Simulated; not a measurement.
# Energy cuts through the bands of monolayer CuSi₂P₃

A single sheet of CuSi₂P₃, cut from the crystal (space group Cm), with relaxed atoms (a = 3.638 Å and b = 6.442 Å in the plane). On the left, the states along lines of the zone; on the right, cuts at fixed wave vector, each scaled to its own maximum. Computed with PBEsol (a plane-wave cutoff of 420 eV and 10 × 6 × 1 k-points). Zero is the Fermi level.

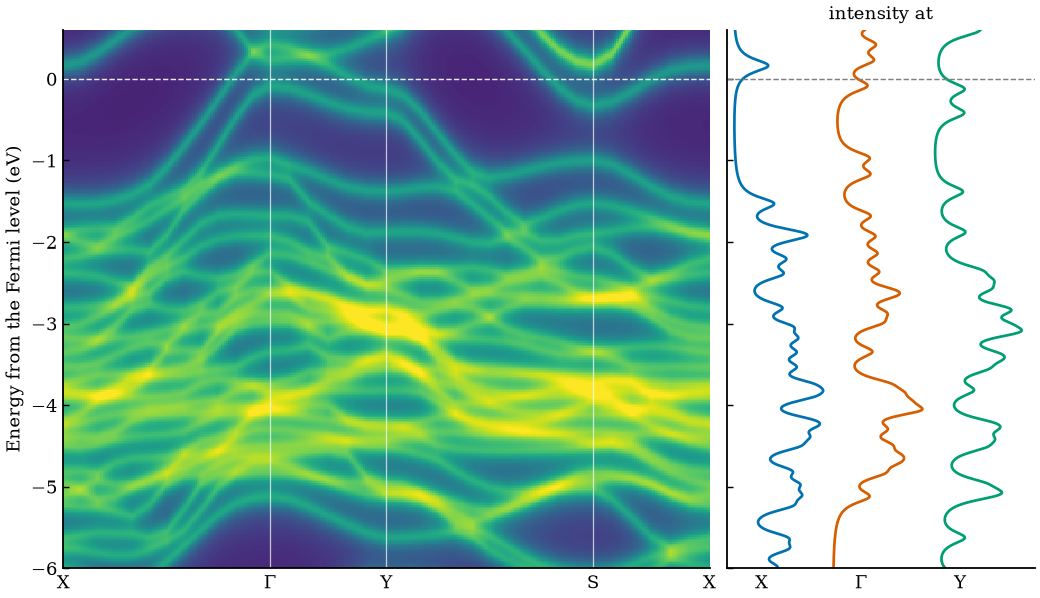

Bands cross the Fermi level on this path, so the sheet is a metal in this calculation. The layer is polar: the vacuum levels on its two sides differ by 0.3 eV, and that field shifts the states of one face against those of the other. The curve at Y has its uppermost filled peaks at −0.13, −0.42 and −1.38 eV.

For this picture levels are drawn 200 meV wide (full width at half height), and joined by number between the computed points, so a crossing can look like a narrow gap; bright means much weight. No photoemission matrix elements are included. Photoemission itself sees only the part below zero. Whether CuSi₂P₃ takes this crystal structure at room conditions isn't tested here. Spin–orbit coupling is left out.

Cost of the run (SCF, states at listed k-points, fields at the nuclei and DOS, PBEsol, CuSi2P3, 12 atoms, k-mesh 10×6×1, cutoff 420 eV): 51 s of wall time on 4 threads of Arm Neoverse V2, shared host.
